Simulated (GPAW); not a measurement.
# Ti K-edge XANES of LiTiFeO4 (P1)

What does one-electron theory with a core hole give for the Ti K edge of LiTiFeO4 (P1)?

Main program and level: GPAW 26.7.0; X-ray absorption from dipole matrix elements to empty bands, plane-wave PAW LDA+U.

**1. Set-up**

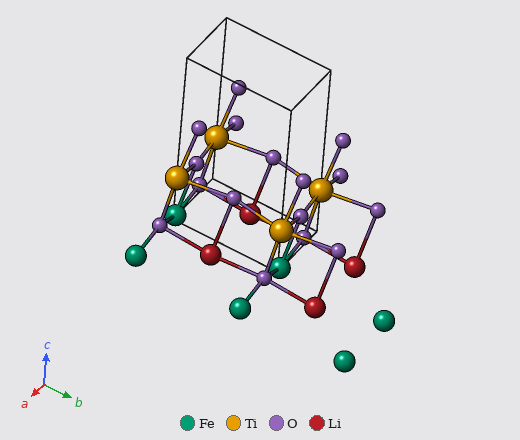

The starting structure, seen slightly off an axis (iron teal, titanium orange, oxygen purple, lithium red). 2×2×1 cells are drawn. Bonds to atoms that aren't drawn are left out. Some periodic images of atoms are drawn too.

Structure file:

```
Fe Ti O Li
1.0
     3.95294    0.00000    0.00000
    -0.00154    3.99059    0.00000
    -1.96970   -1.99111    4.66820
Fe Ti O Li
1 1 4 1
Direct
  0.96826 0.00941 0.01957
  0.76558 0.25914 0.53323
  0.19211 0.23538 0.47001
  0.51156 0.05398 0.10803
  0.75557 0.79234 0.58048
  0.93864 0.47881 0.95682
  0.49922 0.53999 0.08186
```

**2. Ground state of the crystal**

A plain self-consistent run shows whether there is a gap and which moments survive; both decide the set-up of the core-hole run.

Input file scf.py:

```python
import numpy as np
from ase import Atoms
from ase.parallel import parprint, paropen
from gpaw import GPAW, PW, FermiDirac, Mixer, MixerDif, setup_paths
from gpaw.test import gen
setup_paths.insert(0, '.')
gen('Ti', name='nch1s', xcname='LDA', corehole=(1, 0, 0), write_xml=True)
from gpaw.mpi import world
world.barrier()

atoms = Atoms('FeTiO4Li',
    cell=[[3.95293912, 0, 0],
     [-0.00154276, 3.99059173, 0],
     [-1.96970056, -1.99111148, 4.66820179]],
    scaled_positions=[[0.968259, 0.009408, 0.019575],
     [0.765585, 0.25914, 0.533233],
     [0.192112, 0.235381, 0.470005],
     [0.511562, 0.053979, 0.108028],
     [0.755572, 0.792342, 0.580481],
     [0.938641, 0.47881, 0.956821],
     [0.499221, 0.539988, 0.081857]],
    magmoms=[4.0, 0.0, 0.0, 0.0, 0.0, 0.0, 0.0],
    pbc=True)
atoms.calc = calc = GPAW(legacy_gpaw=True, mode=PW(500, force_complex_dtype=True), xc='LDA', setups={'Fe': ':d,4.3', 1: 'nch1s'},
    kpts={'size': (4, 4, 3), 'gamma': True}, occupations=FermiDirac(0.05),
    charge=0, mixer=MixerDif(0.05, 8, 50), maxiter=150,
    convergence={'density': 0.0001, 'eigenstates': 1e-6}, txt='scf.txt')
energy = atoms.get_potential_energy() + calc.get_reference_energy()
ef = calc.get_fermi_level()
out = dict(energy=energy, fermi=ef, forces=atoms.get_forces().tolist(), magmoms=atoms.get_magnetic_moments().tolist())
parprint(f'all-electron energy {energy:.4f} eV, Fermi level {ef:.4f} eV')
ev = np.array([[calc.get_eigenvalues(k, s) for k in range(len(calc.get_ibz_k_points()))] for s in range(calc.get_number_of_spins())])
out['homo'], out['lumo'], out['counts'] = ev[ev < ef].max(), ev[ev > ef].min(), sorted(set((ev < ef).sum((0, 2)).tolist()))
out['filled'] = (ev[:, 0] < ef).sum(1).tolist()
import json
with paropen('out.json', 'w') as f:
    json.dump(out, f)
```

Launch:

```sh
> OMP_NUM_THREADS=1 mpirun -n 2 gpaw python scf.py
```

Numbers of over 12 decimals in the logs are rounded to 6 here.

Log:

```text
Input parameters:
  convergence: {density: 0.0001,
                eigenstates: 1e-06}
  kpts: {gamma: True,
         size: (4, 4, 3)}
  maxiter: 150
  mixer: {backend: pulay,
          beta: 0.05,
          method: difference,
          nmaxold: 8,
          weight: 50}
  mode: {ecut: 500.0,
         force_complex_dtype: True,
         name: pw}
  occupations: {fixmagmom: False,
                name: fermi-dirac,
                width: 0.05}
  setups: {1: nch1s,
           Fe: :d,4.3}

Initialize ...

[... PAW data sets ...]

Reference energy: -66043.129493  # eV

Spin-polarized calculation.
Initial magnetic moment: 4.000000

[... convergence settings ...]
Symmetries present (total): 1
  [... symmetry matrices ...]

48 k-points: 4 x 4 x 3 Monkhorst-Pack grid + [1/8,1/8,0.000000]
26 k-points in the irreducible part of the Brillouin zone
       k-points in crystal coordinates                weights
   0:     0.00000000    0.00000000    0.00000000          1/48
   1:     0.00000000    0.00000000    0.33333333          2/48
   2:     0.00000000    0.25000000   -0.33333333          2/48
   3:     0.00000000    0.25000000    0.00000000          2/48
   4:     0.00000000    0.25000000    0.33333333          2/48
   5:     0.00000000    0.50000000    0.00000000          1/48
   6:     0.00000000    0.50000000    0.33333333          2/48
   7:     0.25000000   -0.25000000   -0.33333333          2/48
   8:     0.25000000   -0.25000000    0.00000000          2/48
   9:     0.25000000   -0.25000000    0.33333333          2/48
          ...
  25:     0.50000000    0.50000000    0.33333333          2/48

Wave functions: Plane wave expansion
  Cutoff energy: 500.000 eV
  Number of coefficients (min, max): 1856, 1882
  Pulay-stress correction: 0.000000 eV/Ang^3 (de/decut=0.000000)
  Using FFTW library
  Wavefunction extrapolation:
    Improved wavefunction reuse through dual PAW basis

Occupation numbers: Fermi-Dirac:
  width: 0.0500  # eV

Eigensolver
   Davidson(niter=2)

Densities:
  Coarse grid: 21*21*30 grid
  Fine grid: 42*42*60 grid
  Total Charge: 0.000000

Density mixing:
  Method: difference
  Backend: pulay
  Linear mixing parameter: 0.05
  old densities: 8
  Width of damping distribution: 1.1
  Damping of long wavelength oscillations: 50

[... Hamiltonian set-up ...]
Number of atoms: 7
Number of atomic orbitals: 42
Number of bands in calculation: 34
Number of valence electrons: 45
Bands to converge: occupied

... initialized

Initializing position-dependent things.

Density initialized from atomic densities
Creating initial wave functions:
  34 bands from LCAO basis set

            O
              O
             Ti
       O
              Li
            O    Fe

Atomic positions and initial magnetic moments

Positions:
   0 Fe     3.788897   -0.001433    0.091380    ( 0.0000,  0.0000,  4.0000)
   1 Ti     1.975602   -0.027604    2.489239    ( 0.0000,  0.0000,  0.0000)
   2 O     -0.166725    0.003477    2.194078    ( 0.0000,  0.0000,  0.0000)
   3 O      1.809307    0.000312    0.504297    ( 0.0000,  0.0000,  0.0000)
   4 O      1.842134    2.006111    2.709802    ( 0.0000,  0.0000,  0.0000)
   5 O      1.825001    0.005598    4.466634    ( 0.0000,  0.0000,  0.0000)
   6 Li     1.811323    1.991885    0.382125    ( 0.0000,  0.0000,  0.0000)

Unit cell:
           periodic     x           y           z      points  spacing
  1. axis:    yes    3.952939    0.000000    0.000000    21     0.1734
  2. axis:    yes   -0.001543    3.990592    0.000000    21     0.1748
  3. axis:    yes   -1.969701   -1.991111    4.668202    30     0.1556

  Lengths:   3.952939   3.990592   5.443928
  Angles:  111.445075 111.211768  90.022151

Effective grid spacing dv^(1/3) = 0.1772

iter:   1   -62.783377                   +4.0068
iter:   2   -60.823995   -1.14  -0.89    +4.7020
iter:   3   -55.971008   -0.52  -0.95    +4.9745
iter:   4   -56.145546   -1.85  -1.33    +4.9066
iter:   5   -56.102714   -1.88  -1.26    +4.9241
iter:   6   -55.952806   -1.44  -1.43    +4.9657
iter:   7   -55.524962   -2.35  -1.82    +4.9506
iter:   8   -55.718709   -1.43  -1.92    +4.9913
iter:   9   -55.801010   -2.92  -2.08    +4.9948
iter:  10   -55.808560   -3.47  -2.05    +4.9983
iter:  11   -55.759379   -3.10  -2.12    +5.0003
iter:  12   -55.764079   -4.25  -2.35    +4.9996
iter:  13   -55.768027c  -4.37  -2.33    +4.9996
iter:  14   -55.756952c  -4.19  -2.36    +4.9999
iter:  15   -55.758641c  -4.73  -2.47    +4.9998
iter:  16   -55.745979c  -4.02  -2.43    +5.0000
iter:  17   -55.742041c  -3.83  -2.74    +5.0000
iter:  18   -55.746457c  -4.02  -2.93    +5.0000
iter:  19   -55.743584c  -4.63  -2.72    +5.0000
[...]
iter:  26   -55.741596c  -5.48  -3.69    +5.0000
iter:  27   -55.741770c  -5.25  -3.33    +5.0000
iter:  28   -55.741838c  -6.57c -3.55    +5.0000
iter:  29   -55.741736c  -6.04c -3.46    +5.0000
iter:  30   -55.741630c  -5.41  -3.59    +5.0000
iter:  31   -55.741624c  -6.31c -4.11c   +5.0000

Converged after 31 iterations.

Dipole moment: (9.452131, -7.204345, -0.441062) |e|*Ang

Total magnetic moment: (0.000000, 0.000000, 4.999999)
Local magnetic moments:
   0 Fe ( 0.000000,  0.000000,  4.203041)
   1 Ti ( 0.000000,  0.000000,  0.020558)
   2 O  ( 0.000000,  0.000000,  0.073372)
   3 O  ( 0.000000,  0.000000,  0.131752)
   4 O  ( 0.000000,  0.000000,  0.090946)
   5 O  ( 0.000000,  0.000000,  0.135448)
   6 Li ( 0.000000,  0.000000,  0.001051)

Energy contributions relative to reference atoms: (reference = -66043.129493)

Kinetic:        +38.657652
Potential:      -41.167427
External:        +0.000000
XC:             -53.516194
Entropy (-ST):   -0.000000
Local:           +0.284345
SIC:             +0.000000
--------------------------
Free energy:    -55.741624
Extrapolated:   -55.741624

Spin contamination: 0.008192 electrons
Showing only first 2 kpts
                      Up                     Down
 Kpt  Band  Eigenvalues  Occupancy  Eigenvalues  Occupancy
  0    20      2.51079    1.00000      5.51817    0.00001
  0    21      2.55465    1.00000      6.31813    0.00000
  0    22      3.13944    1.00000      6.45361    0.00000
  0    23      3.15431    1.00000      6.54727    0.00000

  1    20      2.30621    1.00000      5.59162    0.00000
  1    21      2.44857    1.00000      6.15891    0.00000
  1    22      2.56630    1.00000      6.52094    0.00000
  1    23      3.13660    1.00000      6.57568    0.00000

Fermi level: 4.95041

Gap: 1.169 eV
Transition (v -> c):
  (s=0, k=25, n=24, [0.50, 0.50, 0.33]) -> (s=1, k=0, n=20, [0.00, 0.00, 0.00])
Direct/indirect transitions are different
Direct gap: 2.014 eV
Transition at: (s=0->1, k=20, n=24, [0.50, 0.00, 0.33])

Forces in eV/Ang:
  0 Fe    0.00260    0.00352   -0.00142
  1 Ti    0.13515   -0.04543   -0.01098
  2 O    -0.23822   -0.00581   -0.21049
  3 O     0.05346   -0.00932    0.26731
  4 O     0.02089    0.05191    0.24442
  5 O     0.02530    0.00240   -0.29342
  6 Li    0.00487    0.00223    0.00574
Scalar-relativistic atomic LDA calculation for Ti (Titanium, Z=22)
Core hole in 1s state (1s occupation: 2.0)
600 radial gridpoints.
|------------------------------------------------|
|------------------------------------------------|
[... the atom generator's iteration count ...]

Energy contributions:
-------------------------
Kinetic:     +858.169401
XC:           -40.035523
Potential:  -1669.760805
-------------------------
Total:       -851.626927

state      eigenvalue         ekin         rmax
-----------------------------------------------
1s^2.0 :  -178.412898   235.142209        0.046
2s^2.0 :   -19.674824    40.676506        0.270
2p^6.0 :   -16.315972    39.591103        0.219
3s^2.0 :    -2.287902     8.427789        0.869
3p^6.0 :    -1.425558     7.161594        0.900
3d^2.0 :    -0.164024     3.704740        0.977
4s^2.0 :    -0.168799     0.875365        2.882
4p^0.0 :    -0.056429     0.465286        3.811
-----------------------------------------------
(units: Bohr and Hartree)

Generating PAW setup
Kinetic energy of the core from tauc = 793.509929
Cutoffs:
rc(s)=2.400
rc(p)=2.000
rc(d)=2.000
rc(vbar)=1.800
rc(comp)=2.300
rc(nct)=2.400

Kinetic energy of the core states: 789.184048
Charge: 0.0
Core electrons: 10.0
Valence electrons: 12.0
Pseudo-core charge: 0.000001
Shape function alpha=1.890
Pseudo-electron charge 6.382666
state    eigenvalue         norm
--------------------------------
3s(2) :    -2.287902     0.302066
4s(2) :    -0.168799     0.990650
3p(6) :    -1.425558     0.436626
4p(0) :    -0.056429     0.981035
3d(2) :    -0.164024     0.588737
*d    :     0.835976
--------------------------------

Diagonalizing with gridspacing h=0.050

state   all-electron     PAW
-------------------------------
3s:      -2.287902    -2.288205
3p:      -1.425558    -1.426242
3d:      -0.164024    -0.164519
*f:                    0.065395
-------------------------------
all-electron energy -66098.8711 eV, Fermi level 4.9504 eV
```

The job ended after 68 s (2 MPI ranks of Arm Neoverse V2, shared host; peak memory 0.28 GiB).

The mesh shows a gap of 1.17 eV, so the hole is first treated in a charged cell, without the excited electron.

Site moments (μB): 4.20, 0.02, 0.07, 0.13, 0.09, 0.14, 0.00.

**3. Spectrum without a core hole, Ti atom 2**

Without a hole the spectrum is the empty density of states of the right symmetry on the absorber, weighted by matrix elements. It needs only the small cell and serves as the baseline. The data set with a hole of occupation 0 only carries the core orbital.

The absorber has 1 O at 1.83 Å, 4 O at 1.97 to 2.05 Å and 1 O at 2.16 Å (distorted octahedral, site symmetry 1).

Input file xas.py:

```python
import numpy as np
from ase import Atoms
from ase.parallel import parprint, paropen
from gpaw import GPAW, PW, FermiDirac, Mixer, MixerDif, setup_paths
from gpaw.test import gen
setup_paths.insert(0, '.')
gen('Ti', name='nch1s', xcname='LDA', corehole=(1, 0, 0), write_xml=True)
from gpaw.mpi import world
world.barrier()

atoms = Atoms('FeTiO4Li',
    cell=[[3.95293912, 0, 0],
     [-0.00154276, 3.99059173, 0],
     [-1.96970056, -1.99111148, 4.66820179]],
    scaled_positions=[[0.968259, 0.009408, 0.019575],
     [0.765585, 0.25914, 0.533233],
     [0.192112, 0.235381, 0.470005],
     [0.511562, 0.053979, 0.108028],
     [0.755572, 0.792342, 0.580481],
     [0.938641, 0.47881, 0.956821],
     [0.499221, 0.539988, 0.081857]],
    magmoms=[4.0, 0.0, 0.0, 0.0, 0.0, 0.0, 0.0],
    pbc=True)
atoms.calc = calc = GPAW(legacy_gpaw=True, mode=PW(500, force_complex_dtype=True), xc='LDA', setups={'Fe': ':d,4.3', 1: 'nch1s'},
    kpts={'size': (4, 4, 3), 'gamma': True}, occupations=FermiDirac(0.02),
    charge=0, mixer=MixerDif(0.05, 8, 50), maxiter=150,
    convergence={'density': 0.0001, 'eigenstates': 1e-6}, txt='scf.txt')
energy = atoms.get_potential_energy() + calc.get_reference_energy()
ef = calc.get_fermi_level()
out = dict(energy=energy, fermi=ef, forces=atoms.get_forces().tolist(), magmoms=atoms.get_magnetic_moments().tolist())
parprint(f'all-electron energy {energy:.4f} eV, Fermi level {ef:.4f} eV')
ev = np.array([[calc.get_eigenvalues(k, s) for k in range(len(calc.get_ibz_k_points()))] for s in range(calc.get_number_of_spins())])
out['homo'], out['lumo'], out['counts'] = ev[ev < ef].max(), ev[ev > ef].min(), sorted(set((ev < ef).sum((0, 2)).tolist()))
out['filled'] = (ev[:, 0] < ef).sum(1).tolist()

from ase.units import Ha
from gpaw.xas import dipole_matrix_elements
nb = int(calc.get_number_of_electrons() / 2) + 57
top, nb = nb, nb + 8 + nb // 12
nscf = calc.fixed_density(kpts={'size': (4, 4, 3), 'gamma': True}, nbands=nb,
    convergence={'bands': top, 'eigenstates': 1e-5}, maxiter=60, txt='nscf.txt')
cell = atoms.cell.array
ops = [cell.T @ U.T @ np.linalg.inv(cell.T) for U in nscf.wfs.kd.symmetry.op_scc]
filled = [25, 20]  # bands filled in the ground state, by spin
E = np.arange(-25, 34, 0.1)
fwhm = np.interp(E, [4, 25], [0.94, 3.5])
Y, X, zero, highest = 0, 0, 1e9, 1e9
for spin in range(nscf.get_number_of_spins()):
    wfs = nscf.wfs
    A = dipole_matrix_elements(wfs.setups[1])
    eps = np.zeros((wfs.kd.nibzkpts, nb))
    d = np.zeros((3, A.shape[1], wfs.kd.nibzkpts, nb), complex)
    for kpt in wfs.kpt_u:
        if kpt.s == spin and 1 in kpt.P_ani:
            eps[kpt.k] = kpt.eps_n * Ha
            d[:, :, kpt.k] = (kpt.weight * wfs.nspins / 2) ** 0.5 * np.inner(A, kpt.P_ani[1])
    world.sum(eps)
    world.sum(d)
    T = np.einsum('amkn,bmkn->abkn', d, d.conj()).real
    T = sum(np.einsum('ai,ijkn,bj->abkn', R, T, R) for R in ops) / len(ops)
    empty = np.ones_like(eps, bool) & (np.arange(nb) >= filled[spin])
    zero, highest = min(zero, eps[empty].min()), min(highest, eps[:, top - 1].min())
    lines = [(eps, T, empty)] if spin == 0 else lines + [(eps, T, empty)]
for eps, T, empty in lines:
    f = np.einsum('aakn->akn', T).reshape(3, -1)
    x = eps.ravel() - zero
    w = np.interp(x, E, fwhm) / 2.35482
    g = np.exp(-0.5 * ((E[:, None] - x) / w) ** 2) / (w * (2 * np.pi) ** 0.5)
    Y = Y + (f * empty.ravel()) @ g.T
    X = X + (f * ~empty.ravel()) @ g.T
out.update(E=E.round(2).tolist(), xas=Y.tolist(), xes=X.tolist(), zero=zero, valid=highest - zero, nk=len(eps), nb=nb)
for i in range(0, len(E), 10):
    parprint(f'{E[i]:7.2f}', *(f'{v:10.3e}' for v in Y[:, i]))
import json
with paropen('out.json', 'w') as f:
    json.dump(out, f)
```

Launch:

```sh
> OMP_NUM_THREADS=1 mpirun -n 2 gpaw python xas.py
```

Log:

```text
Input parameters:
  convergence: {density: 0.0001,
                eigenstates: 1e-06}
  kpts: {gamma: True,
         size: (4, 4, 3)}
  maxiter: 150
  mixer: {backend: pulay,
          beta: 0.05,
          method: difference,
          nmaxold: 8,
          weight: 50}
  mode: {ecut: 500.0,
         force_complex_dtype: True,
         name: pw}
  occupations: {fixmagmom: False,
                name: fermi-dirac,
[...]
3s:      -2.287902    -2.288205
3p:      -1.425558    -1.426242
3d:      -0.164024    -0.164519
*f:                    0.065395
-------------------------------
all-electron energy -66098.8711 eV, Fermi level 4.7811 eV
 -25.00 3.159e-254 4.812e-254 6.719e-254
 -24.00 1.792e-244 2.715e-244 3.786e-244
 -23.00 6.483e-235 9.759e-235 1.358e-234
 -22.00 1.496e-225 2.236e-225 3.103e-225
[...]
32.00  1.197e-06  1.502e-06  1.823e-06
  33.00  1.216e-06  1.474e-06  1.874e-06
[key lines of the parts left out:]
Converged after 34 iterations.
Dipole moment: (9.451659, -7.204187, -0.440704) |e|*Ang
Free energy:    -55.741645
Fermi level: 4.78109
```

Wall time 2.5 min (2 MPI ranks); peak memory 0.44 GiB.

The Ti K spectrum, Ti atom 2, no core hole (energy from the lowest empty level; intensity scaled to a mean of 1 over the first 20 eV; polarised curves are means over the symmetry-equivalent atoms):

| E (eV) | isotropic | ε ∥ x | ε ∥ y | ε ∥ z |
| --- | --- | --- | --- | --- |
| -2.0 | 0.00 | 0.00 | 0.00 | 0.00 |
| -0.5 | 0.00 | 0.00 | 0.00 | 0.00 |
| 1.0 | 0.17 | 0.18 | 0.18 | 0.15 |
| 2.5 | 0.13 | 0.20 | 0.10 | 0.08 |
| 4.0 | 0.36 | 0.64 | 0.41 | 0.03 |
| 5.5 | 0.26 | 0.41 | 0.13 | 0.24 |
| 7.0 | 0.23 | 0.16 | 0.20 | 0.33 |
| 8.5 | 0.31 | 0.21 | 0.30 | 0.43 |
| 10.0 | 0.30 | 0.27 | 0.37 | 0.25 |
| 11.5 | 0.47 | 0.46 | 0.50 | 0.45 |
| 13.0 | 1.18 | 1.52 | 1.25 | 0.78 |
| 14.5 | 1.86 | 2.54 | 1.69 | 1.35 |
| 16.0 | 2.47 | 2.25 | 2.71 | 2.45 |
| 17.5 | 2.77 | 2.02 | 3.11 | 3.17 |
| 19.0 | 2.41 | 1.82 | 2.53 | 2.89 |
| 20.5 | 1.94 | 1.56 | 1.88 | 2.39 |
| 22.0 | 1.53 | 1.41 | 1.57 | 1.61 |
| 23.5 | 1.30 | 1.31 | 1.39 | 1.19 |
| 25.0 | 1.38 | 1.33 | 1.50 | 1.32 |
| 26.5 | 1.43 | 1.39 | 1.52 | 1.36 |
| 28.0 | 1.33 | 1.46 | 1.40 | 1.14 |
| 29.5 | 1.42 | 1.49 | 1.43 | 1.33 |
| 31.0 | 1.79 | 1.53 | 1.80 | 2.03 |

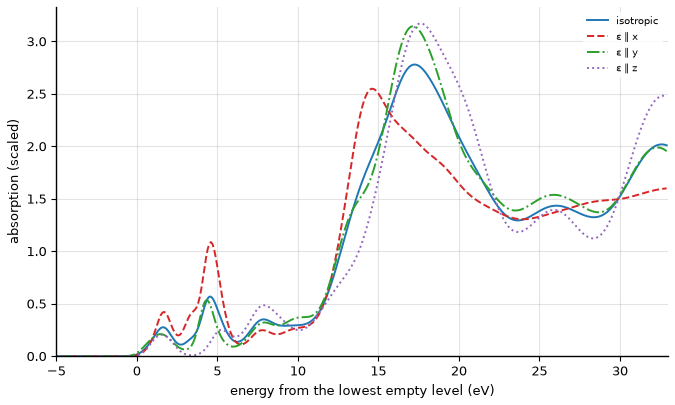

The Ti K edge, Ti atom 2, no core hole: main maxima at 4.6, 17.2 and 26.0 eV.

Main maxima below 30 eV (height): 1.6 eV (0.28), 4.6 eV (0.57), 7.9 eV (0.35), 17.2 eV (2.78) and 26.0 eV (1.43). A K edge sees empty p states. The first eV above the zero hold little dipole weight, as the lowest empty bands are of d character; the main edge, of 4p character, rises through 0.6 near 12 eV above the zero.

The same matrix elements for filled bands give the Ti K emission of Ti atom 2 (ground-state approximation; energy from the lowest empty level, largest value 1):

| E (eV) | emission |
| --- | --- |
| -24.0 | 0.00 |
| -22.5 | 0.00 |
| -21.0 | 0.00 |
| -19.5 | 0.03 |
| -18.0 | 0.82 |
| -16.5 | 0.07 |
| -15.0 | 0.00 |
| -13.5 | 0.00 |
| -12.0 | 0.00 |
| -10.5 | 0.00 |
| -9.0 | 0.04 |
| -7.5 | 0.01 |
| -6.0 | 0.23 |
| -4.5 | 0.76 |
| -3.0 | 0.62 |
| -1.5 | 0.04 |
| 0.0 | 0.00 |
| 1.5 | 0.00 |
| 3.0 | 0.00 |

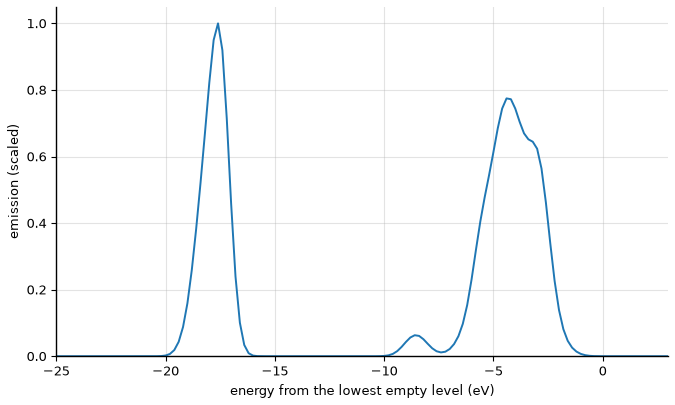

X-ray emission from the filled bands.

Emission maxima: -17.6 eV (1.00) and -4.4 eV (0.77).

[end of part 1 of 3]

[Banner, clock and machine lines of the logs are left out without a mark of their own.]

[Logs are printed without paths, hosts, clocks, repeated set-up lines and the standing remarks that a program may print on its own settings, such as how far it seeks lower states.]

[Hosts, paths, dates, database ids (printed as entryN), source tags and the programs' standing remarks are cut or masked in the printed files.]

[Lists of maxima count a maximum above −3 eV only where it reaches 4 % of the highest in the window and stands out from its surroundings by 2 % of it (1.5 % where it reaches 55 %); shoulders and weaker maxima are passed over, and of the rest the first, up to two pre-edge ones and the few strongest are named.]
